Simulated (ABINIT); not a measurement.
# Band structure of LiH

LiH (space group Fm3̄m, No. 225); a = 4.074 Å. These bands were taken from a PBE calculation by ABINIT (a plane-wave cutoff of 898 eV). Dots are the computed points. Zero is the top of the valence band.

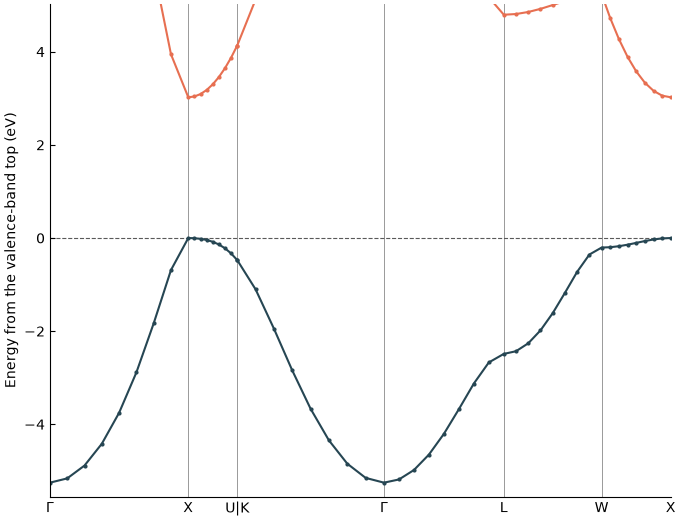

## Questions

1. Where on the path does the valence band peak?
2. Where does the lowest empty state lie?
3. Is the gap on this path direct, and how large is it?

## Answers

1. At X.
2. At X.
3. Direct, 3.02 eV.

Gaps from PBE tend to fall short of measured ones, often by a third or more.

Measured cost of this study's runs, whether or not they are used above (ABINIT, PBE, LiH, 2 atoms, cutoff 33 Ha), all on 4 MPI ranks of Arm Neoverse V2, shared host:

| run | k-mesh | wall time |
| --- | --- | --- |
| SCF | 8×8×8 | 2.3 s |
| bands | – | 2.1 s |

Each time is that of one step. Some steps read the files of earlier runs, which need not all be listed here.
